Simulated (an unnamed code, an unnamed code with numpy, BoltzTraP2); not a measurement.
## InP: gap and masses at several levels of theory

Which level of theory is worth its cost for the band edges of InP?

Method: DFT LDA, scalar-relativistic, plane waves, PAW; PAW set soft_1, in the first sound run; inputs show where later runs differ, in the unnamed code.

The database entry behind the starting cell differs from later determinations by our own check (0.1 to 0.3 % short, probably kX units), so it need not match the best structure at ambient conditions.

### Step 1. The structure

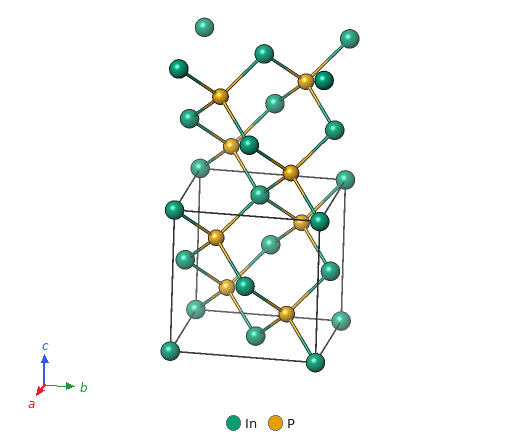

The cell as given, slightly off an axis (indium teal, phosphorus orange). 1×1×2 cells are drawn. This picture shows the conventional cell, with its axes. Bonds to atoms that aren't drawn are left out. Some periodic images of atoms are drawn too.

Coordinates:

```cif
data_structure
_symmetry_space_group_name_H-M 'F-43m'
_symmetry_Int_Tables_number 216
_cell_length_a 5.8610
_cell_length_b 5.8610
_cell_length_c 5.8610
_cell_angle_alpha 90.000
_cell_angle_beta 90.000
_cell_angle_gamma 90.000
_cell_volume 201.33
loop_
_atom_site_label
_atom_site_type_symbol
_atom_site_symmetry_multiplicity
_atom_site_Wyckoff_symbol
_atom_site_fract_x
_atom_site_fract_y
_atom_site_fract_z
_atom_site_occupancy
In1 In 4 a 0.00000 0.00000 0.00000 1
P1 P 4 c 0.25000 0.25000 0.25000 1
```

### Step 2. Run at the given cell

The cell keeps its given size, so that the results do not carry the functional's error in volume. Symmetry or small forces leave the ions in place.

File input.yaml:

```yaml
crystal:
  lattice:
    - [0.0, 2.9305, 2.9305]
    - [2.9305, 0.0, 2.9305]
    - [2.9305, 2.9305, 0.0]
  atoms:
    - { symbol: In, position: [0.0, 0.0, 0.0] }
    - { symbol: P, position: [0.75, 0.75, 0.75] }
kpoints:
  mp_grid: { grid: [10, 10, 10] }
hamiltonian:
  xc: lda
  pseudopotentials: { kind: paw, paw: { folder: soft_1 }, xc_functional: pbe }
scf:
  occupations: { method: gaussian, width: 0.02 }
output:
  forces: true
  stress: true
  eigenvalues: true
  populations: true
```

The run is started by

```console
dft run input.yaml --threads 4 --pin off --max-ram 9216MiB --backend cpu --events-out ev --progress --plain --runs-dir out
```

Numbers of over 12 decimals in the logs are rounded to 6 here.

What it wrote:

```text
Engine: dft, aarch64-unknown-linux-gnu
Pseudopotentials: kind: paw
Pseudopotential: In, paw, valence charge 13, recommended cutoff 420 eV (normal), soft_1/In.paw
Pseudopotential: P, paw, valence charge 5, recommended cutoff 420 eV (normal), soft_1/P.paw
Functional definition: SPW92
  exchange = slater_x
  correlation = pw_c
Crystal: 2 atoms, lattice volume = 50.333 Å³
[...]
k-point 1: bands = [... 5 lower, -4.6675, 5.5411, 6.6459, 6.6459, 8.1027, 10.7918, 10.9224, 10.9224]
  k-point 2: bands = [... 5 lower, -4.3343, 3.9993, 6.3577, 6.3577, 8.4235, 11.3017, 11.3017, 11.4061]
  k-point 46: bands = [... 5 lower, -2.2867, 1.0311, 3.8258, 3.8497, 10.4357, 10.6875, 12.7695, 13.2067]
--- Löwdin populations: 2 sites ---
  site symbol       q [e]
     0     In     12.7259
     1      P      5.2263
  spilling = 0.002655 (of n_electrons = 18.000000)
[key lines of the parts left out:]
SCF converged after 7 iterations
Free energy (F): -6183.600913 eV
Fermi energy:    7.014119 eV
P = ⅓ Tr σ = -1.2012 GPa (-12.012 kbar)
```

Run time: 1.9 s. Hardware: 4 threads of Arm Neoverse N1, shared host; peak memory 0.31 GiB.

Numbers from this step:

- free energy: -6183.6009 eV
- pressure: -1.201 GPa
- energy per atom: -3091.8005 eV
- volume per atom: 25.17 Å³/atom
- VBM k: 0, 0, 0
- CBM k: 0, 0, 0
- gap on the ground-state mesh: 0.4800 eV
- direct gap on the ground-state mesh: 0.4800 eV

At this level the gap is 0.48 eV on the k-mesh of the self-consistent run, which can miss the band edges.

### Step 3. Curvature at the band edges

The curvature is taken from levels at small steps around each extremum, in 13 directions and at two step lengths.

input.yaml, the sections that differ from step 2:

```yaml
scf:
  occupations: { method: gaussian, width: 0.01 }
  n_extra_bands: 8
output:
  eigenvalues: true
  eigenstates:
    kpoints:
      - [0.0, 0.0, 0.0]
      - [0.0, 0.003731228, 0.003731228]
      - [0.003731228, 0.0, 0.003731228]
      - [0.003731228, 0.003731228, 0.0]
      - [0.002638377, 0.002638377, 0.005276754]
      - [-0.002638377, 0.002638377, 0.0]
      - [0.002638377, 0.005276754, 0.002638377]
      - [-0.002638377, 0.0, 0.002638377]
      [... 151 more points cut here ...]
checkpoint:
  read: start.run
  write: ck
  compress: false
  write_wavefunctions: false
  write_every: 100000
# crystal, kpoints, hamiltonian: as in step 2
```

What it wrote:

```text
[...]
Crystal: 2 atoms, lattice volume = 50.333 Å³
Basis set: ecut = 420 eV, 941 PW (Γ)
Bands: 17, of which v1, the nominal top of the filled ones, is band 9 counted from 1 (8 counted from 0)
Symmetry: 24 space group operations
[...]
k-points: 47 of 1000 (time reversal used)
[...]
--- Band table (eV; the first three rows and the last of 47) ---
  k-point 0: bands = [... 5 lower, -4.7833, 6.7737, 6.7737, 6.7737, 7.2537, 10.7328, 10.7328, 10.7328, ... 4 higher]
  k-point 1: bands = [... 5 lower, -4.6674, 5.5411, 6.6459, 6.6459, 8.1027, 10.7918, 10.9224, 10.9224, ... 4 higher]
  k-point 2: bands = [... 5 lower, -4.3343, 3.9993, 6.3577, 6.3577, 8.4235, 11.3017, 11.3017, 11.4061, ... 4 higher]
  k-point 46: bands = [... 5 lower, -2.2867, 1.0311, 3.8258, 3.8497, 10.4357, 10.6875, 12.7695, 13.2067, ... 4 higher]
[key lines of the parts left out:]
SCF converged after 3 iterations
Free energy (F): -6183.600913 eV
Fermi energy:    7.013787 eV
```

The job ended after 5.3 s (4 threads; peak memory 0.31 GiB; 20 s of CPU time).

Numbers from this step:

```
gap                             : 0.48 eV
least direct gap at the extrema : 0.48 eV
```

Principal masses from central differences at 0.008 and 0.03 1/Å; none where several bands meet, where no mass tensor could be fitted or where the gap at the point is too small for a parabola. Band extrema:

```csv
band,point,k1,k2,k3,valleys in the zone,degeneracy,E - E_VBM (eV),direct gap there (eV),m1 (m_e),m2 (m_e),m3 (m_e),DOS mass of one valley (m_e),conductivity mass (m_e),non-parabolicity (1/eV)
conduction,Γ,0,0,0,1,1,0.48,0.48,0.0386,0.0386,0.0386,0.0386,0.0386,2.1
conduction,L,0,0,-0.5,4,1,1.306,2.296,0.132,0.132,2.15,0.335,0.192,-
valence,Γ,0,0,0,1,3,0,0.48,-,-,-,-,-,-
```

The refined gap is 0.480 eV, within a few meV of the value on the ground-state mesh. The valence top is threefold here, which spin–orbit coupling would split.

### Step 4. Ground state, r2SCAN

The same cell under r2SCAN, with the cutoff that its files recommend.

This step: DFT r2SCAN, scalar-relativistic, plane waves, PAW; PAW set soft_1 (unnamed code).

input.yaml, the sections that differ from step 3:

```yaml
hamiltonian:
  xc: r2scan
  pseudopotentials: { kind: paw, paw: { folder: soft_1 } }
scf:
  occupations: { method: gaussian, width: 0.01 }
output:
  forces: true
  stress: true
  eigenvalues: true
  populations: true
# crystal, kpoints: as in step 3
# checkpoint: removed
```

What it wrote:

```text
[...]
Crystal: 2 atoms, lattice volume = 50.333 Å³
Basis set: ecut = 500 eV, 1243 PW (Γ), exchange–correlation on 128×128×128 points (64 copies of the dense FFT grid, shifted against one another)
Bands: 13, of which v1, the nominal top of the filled ones, is band 9 counted from 1 (8 counted from 0)
Symmetry: 24 space group operations
[...]
k-point 1: bands = [... 5 lower, -5.0263, 5.7474, 6.7245, 6.7245, 8.7340, 11.3546, 11.4722, 11.4722]
  k-point 2: bands = [... 5 lower, -4.6790, 4.1473, 6.4332, 6.4332, 9.0698, 11.8593, 11.8593, 12.0343]
  k-point 46: bands = [... 5 lower, -2.5934, 1.1212, 3.8489, 3.8983, 10.9312, 11.2579, 13.4656, 13.8575]
--- Löwdin populations: 2 sites ---
  site symbol       q [e]
     0     In     12.6309
     1      P      5.3177
  spilling = 0.002855 (of n_electrons = 18.000000)
[key lines of the parts left out:]
SCF converged after 7 iterations
Free energy (F): -6371.795504 eV
Fermi energy:    7.432693 eV
P = ⅓ Tr σ = 1.7105 GPa (17.105 kbar)
```

Elapsed: 4.7 s, on 4 threads; peak memory 0.47 GiB; 17 s of CPU time.

This step gave:

```
free energy                         : -6371.7955 eV
pressure                            : 1.710 GPa
energy per atom                     : -3185.8978 eV
gap on the ground-state mesh        : 1.161 eV
direct gap on the ground-state mesh : 1.161 eV
```

At this level the gap is 1.16 eV on the k-mesh of the self-consistent run, which can miss the band edges.

### Step 5. Curvature at the band edges, r2SCAN

input.yaml, the sections that differ from step 4:

```yaml
scf:
  occupations: { method: gaussian, width: 0.01 }
  n_extra_bands: 8
output:
  eigenvalues: true
  eigenstates:
    kpoints:
      - [0.0, 0.0, 0.0]
      - [0.0, 0.003731228, 0.003731228]
      - [0.003731228, 0.0, 0.003731228]
      - [0.003731228, 0.003731228, 0.0]
      - [0.002638377, 0.002638377, 0.005276754]
      - [-0.002638377, 0.002638377, 0.0]
      - [0.002638377, 0.005276754, 0.002638377]
      - [-0.002638377, 0.0, 0.002638377]
      [... 204 more points cut here ...]
checkpoint:
  read: start.run
  write: ck
  compress: false
  write_wavefunctions: false
  write_every: 100000
# crystal, kpoints, hamiltonian: as in step 4
```

What it wrote:

```text
[...]
Crystal: 2 atoms, lattice volume = 50.333 Å³
Basis set: ecut = 500 eV, 1243 PW (Γ), exchange–correlation on 128×128×128 points (64 copies of the dense FFT grid, shifted against one another)
Bands: 17, of which v1, the nominal top of the filled ones, is band 9 counted from 1 (8 counted from 0)
Symmetry: 24 space group operations
[...]
k-points: 47 of 1000 (time reversal used)
[...]
--- Band table (eV; the first three rows and the last of 47) ---
  k-point 0: bands = [... 5 lower, -5.1475, 6.8522, 6.8522, 6.8522, 8.0131, 11.2780, 11.2780, 11.2780, ... 4 higher]
  k-point 1: bands = [... 5 lower, -5.0263, 5.7474, 6.7246, 6.7246, 8.7340, 11.3547, 11.4722, 11.4722, ... 4 higher]
  k-point 2: bands = [... 5 lower, -4.6790, 4.1473, 6.4332, 6.4332, 9.0698, 11.8593, 11.8593, 12.0343, ... 4 higher]
  k-point 46: bands = [... 5 lower, -2.5934, 1.1213, 3.8489, 3.8983, 10.9312, 11.2579, 13.4656, 13.8575, ... 4 higher]
[key lines of the parts left out:]
SCF converged after 3 iterations
Free energy (F): -6371.795504 eV
Fermi energy:    7.432715 eV
```

Elapsed: 14 s, on 4 threads; peak memory 0.44 GiB; 55 s of CPU time.

Numbers from this step:

| Property | Result |
| --- | --- |
| gap | 1.161 eV |
| least direct gap at the extrema | 1.161 eV |

Principal masses from central differences at 0.008 and 0.03 1/Å; none where several bands meet, where no mass tensor could be fitted or where the gap at the point is too small for a parabola. Band extrema:

```csv
band,point,k1,k2,k3,valleys in the zone,degeneracy,E - E_VBM (eV),direct gap there (eV),m1 (m_e),m2 (m_e),m3 (m_e),DOS mass of one valley (m_e),conductivity mass (m_e),non-parabolicity (1/eV)
conduction,Γ,0,0,0,1,1,1.161,1.161,0.0812,0.0812,0.0812,0.0812,0.0812,0.97
conduction,L,0,0,-0.5,4,1,1.857,2.866,0.146,0.146,2.06,0.353,0.211,-
conduction,X,0,-0.5,-0.5,3,1,2.005,4.417,0.256,0.256,2.14,0.519,0.362,-
valence,Γ,0,0,0,1,3,0,1.161,-,-,-,-,-,-
```

The gap goes from 0.48 eV at the first level to 1.16 eV.

### Step 6. Ground state, LDA with spin–orbit coupling

This step: DFT LDA, spin-orbit coupling, plane waves, PAW; PAW set soft_1 (unnamed code).

input.yaml, the sections that differ from step 5:

```yaml
hamiltonian:
  xc: lda
  pseudopotentials: { kind: paw_fr, paw: { folder: soft_1 }, xc_functional: pbe }
scf:
  occupations: { method: gaussian, width: 0.01 }
output:
  forces: true
  stress: true
  eigenvalues: true
  populations: true
magnetization:
  noncollinear: true
  spin_orbit: true
# crystal, kpoints: as in step 5
# checkpoint: removed
```

What it wrote:

```text
[...]
non-collinear run that drives no moment, with spin-orbit: no starting moment large enough to seed its density (crystal.atoms[].spin), no starting occupations that ask for one, no magnetisation constraint and no magnetic field, so the semilocal B_xc is pinned to zero
Crystal: 2 atoms, lattice volume = 50.333 Å³
Basis set: ecut = 420 eV, 941 PW (Γ)
[...]
k-point 2: bands = [... 14 lower, 6.3042, 6.3042, 6.3934, 6.4075, 8.4195, 8.4195, 11.1037, 11.1037, ... 4 higher]
  k-point 46: bands = [... 14 lower, 3.7230, 3.8223, 3.8722, 3.9123, 10.4044, 10.4571, 10.6780, 10.6981, ... 4 higher]
--- Löwdin populations: 2 sites ---
  site symbol       q [e]
     0     In     12.7278
     1      P      5.2243
  spilling = 0.002659 (of n_electrons = 18.000000)
[key lines of the parts left out:]
SCF converged after 6 iterations
Magnetization: |M| = 0.0000 μB,  M = (+0.0000, +0.0000, +0.0000) μB
Free energy (F): -6185.446710 eV
Fermi energy:    7.029903 eV
P = ⅓ Tr σ = -1.2769 GPa (-12.769 kbar)
```

It took 7.5 s on 4 threads; peak memory 0.48 GiB.

Numbers from this step:

- free energy: -6185.4467 eV
- pressure: -1.277 GPa
- energy per atom: -3092.7234 eV
- gap on the ground-state mesh: 0.4504 eV
- direct gap on the ground-state mesh: 0.4504 eV

For the gap on the ground-state mesh, step 2 gave 0.480 eV; this run, with LDA spin-orbit and smearing width 0.01 eV, gives 0.450 eV.

### Step 7. Effective masses, LDA with spin–orbit coupling

input.yaml, the sections that differ from step 6:

```yaml
scf:
  occupations: { method: gaussian, width: 0.01 }
  n_extra_bands: 16
output:
  eigenvalues: true
  eigenstates:
    kpoints:
      - [0.0, 0.0, 0.0]
      - [0.0, 0.003731228, 0.003731228]
      - [0.003731228, 0.0, 0.003731228]
      - [0.003731228, 0.003731228, 0.0]
      - [0.002638377, 0.002638377, 0.005276754]
      - [-0.002638377, 0.002638377, 0.0]
      - [0.002638377, 0.005276754, 0.002638377]
      - [-0.002638377, 0.0, 0.002638377]
      [... 151 more points cut here ...]
checkpoint:
  read: start.run
  write: ck
  compress: false
  write_wavefunctions: false
  write_every: 100000
# crystal, kpoints, hamiltonian, magnetization: as in step 6
```

What it wrote:

```text
[...]
Crystal: 2 atoms, lattice volume = 50.333 Å³
Basis set: ecut = 420 eV, 941 PW (Γ)
Bands: 34, of which v1, the nominal top of the filled ones, is band 18 counted from 1 (17 counted from 0)
Symmetry: 24 space group operations + 24 with time reversal
[...]
k-points: 47 of 1000 (time reversal used)
Projection manifold: j_resolved (fully-relativistic pseudo-atomic orbitals)
[...]
k-point 0: bands = [... 14 lower, 6.8047, 6.8047, 6.8047, 6.8047, 7.2551, 7.2551, 10.4112, 10.4112, ... 12 higher]
  k-point 1: bands = [... 14 lower, 6.6018, 6.6018, 6.6762, 6.6858, 8.1009, 8.1009, 10.5863, 10.5863, ... 12 higher]
  k-point 2: bands = [... 14 lower, 6.3042, 6.3042, 6.3934, 6.4075, 8.4196, 8.4196, 11.1037, 11.1037, ... 12 higher]
  k-point 46: bands = [... 14 lower, 3.7230, 3.8223, 3.8722, 3.9123, 10.4044, 10.4572, 10.6780, 10.6981, ... 12 higher]
[key lines of the parts left out:]
SCF converged after 3 iterations
Magnetization: |M| = 0.0000 μB,  M = (+0.0000, +0.0000, +0.0000) μB
Free energy (F): -6185.446710 eV
Fermi energy:    7.029958 eV
```

Elapsed: 27 s, on 4 threads; peak memory 0.51 GiB; 1.8 min of CPU time.

Numbers from this step:

```yaml
gap: 0.4504 eV
valence_splittings: 0.1065 eV below the top, at the valence-band maximum
split_off_energy_at_gamma: 0.1065 eV
least_direct_gap_at_the_extrema: 0.4504 eV
```

Principal masses from central differences at 0.008 and 0.03 1/Å; none where several bands meet, where no mass tensor could be fitted or where the gap at the point is too small for a parabola. Band extrema:

```csv
band,point,k1,k2,k3,valleys in the zone,degeneracy,E - E_VBM (eV),direct gap there (eV),m1 (m_e),m2 (m_e),m3 (m_e),DOS mass of one valley (m_e),conductivity mass (m_e),non-parabolicity (1/eV)
conduction,Γ,0,0,0,1,2,0.4504,0.4504,0.0387,0.0387,0.0387,0.0387,0.0387,2.1
conduction,L,0,0,-0.5,4,2,1.275,2.242,0.133,0.133,2.16,0.336,0.193,-
valence,Γ,0,0,0,1,4,0,0.4504,-,-,-,-,-,-
```

The gap goes from 0.48 eV at the first level to 0.45 eV, with spin–orbit coupling as the only change.

### Step 8. The levels side by side

This step: a comparison of the levels above (unnamed code with numpy post-processing).

Conductivity masses. Electrons: from the curvature at the edge. Holes: thermal values at 300 K, over all valleys and branches. CPU times add up the ground-state, band and mass runs of each level on shared hosts; where the first level's ground state is a relaxation, they do not compare like with like.

```csv
level,gap (eV),VBM,CBM,electron conductivity mass (mₑ),hole conductivity mass (mₑ),CPU (s)
"LDA, PAW",0.480,Γ,Γ,0.0386,0.458,57
"r2SCAN, PAW",1.161,Γ,Γ,0.0812,0.48,128
"LDA, spin-orbit coupling, PAW",0.450,Γ,Γ,0.0387,0.54,276
```

### Step 9. Summary of results

| Item | Value |
| --- | --- |
| LDA, PAW | gap 0.48 eV, Γ to Γ, electron conductivity mass 0.0386 mₑ |
| r2SCAN, PAW | gap 1.16 eV, Γ to Γ, electron conductivity mass 0.0812 mₑ |
| LDA, spin-orbit coupling, PAW | gap 0.45 eV, Γ to Γ, electron conductivity mass 0.0387 mₑ |

What this shows: The electron mass follows the gap, from 0.039 to 0.081 mₑ, so it needs a level that gets the gap right. At the common cell the levels leave pressures from -1.3 to 1.7 GPa; each relaxed on its own would give another gap. Spin–orbit coupling changes the gap by -0.03 eV. The widest gap comes from a level without spin–orbit coupling, which acts on the edges that have heavy-atom p or d character. Every level here is semilocal, and such functionals tend to give gaps that are too small, so their spread is no measure of the error. All levels share one cell, so the differences come from the level of theory, with the cutoffs and files that go with it.

[Launcher and loader lines and one remark on files are left out of these logs.]

[Logs are printed without paths, hosts, clocks, repeated set-up lines and the standing remarks that a program may print on its own settings, such as how far it seeks lower states.]

[Hosts, paths, dates, database ids (printed as entryN), source tags and the programs' standing remarks are cut or masked in the printed files.]
